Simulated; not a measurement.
# Si on the Ca site in CaF₂: how the atoms around it move

Si on the Ca site in CaF₂, a crystal with space group Fm3̄m: neutral, in a supercell of 81 atoms. The atoms were relaxed with PBEsol.

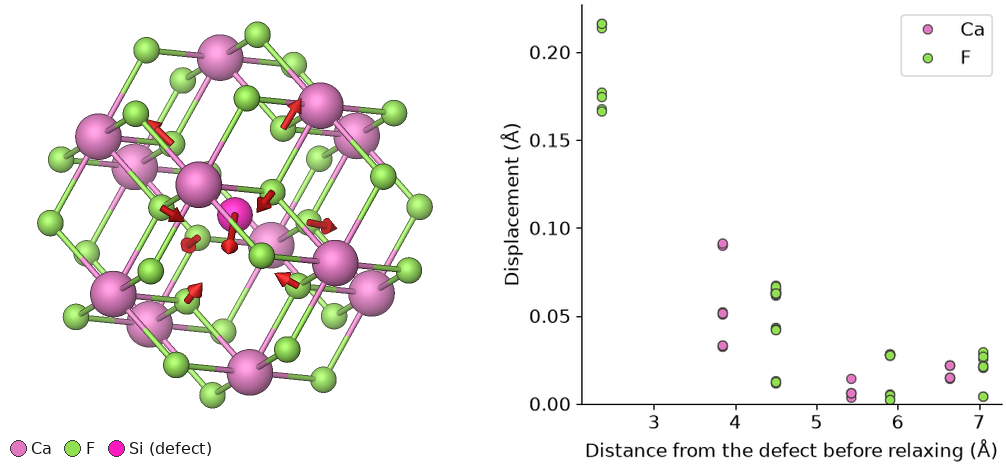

Left: the surroundings of the defect before relaxing, with arrows 4 times as long as the displacements. Right: how far each other atom moves.

The nearest neighbours of the Si atom are eight F. Some of them move toward it and others away: F from 2.35 Å to 1.98–2.82 Å. Si itself leaves the site's centre by 0.42 Å. The largest displacement of another atom is 0.22 Å; beyond 5.7 Å, half the shortest distance between a defect and its periodic image, no atom moves by more than 0.03 Å.

Run time: 3.3 min on 4 threads of Arm Neoverse V1, shared host (relaxation of atoms, PBEsol, Ca26SiF54, 81 atoms, k-mesh 1×1×1, cutoff 420 eV).
